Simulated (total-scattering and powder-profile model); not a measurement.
# Mg₃Al₈FeSi₆: the same powder, randomly packed and textured

Mg₃Al₈FeSi₆ in the hexagonal space group P6̄2m, a = 6.620 Å and c = 7.920 Å. The lines were simulated for Cu Kα₁ radiation, once for crystallites that point in all directions alike and once for a sample with a preferred orientation. Lines that stand closer than their width are drawn as one, and each pattern is scaled to its own strongest.

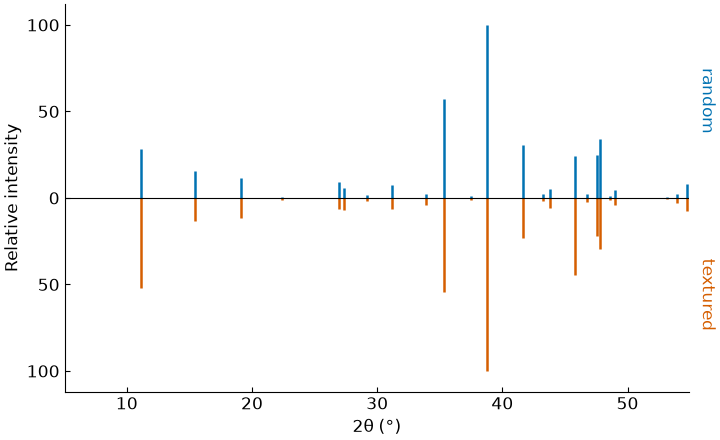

The clearest sign is the peak at 11.2°, (001): 28 % of the strongest in the random powder, 52 % in the textured one. The texture follows the March–Dollase function with parameter 1.5, over 1: crystallites lie mostly with (110) planes standing on the sample's surface, as needles do, and reflections of planes near to (110) lose.
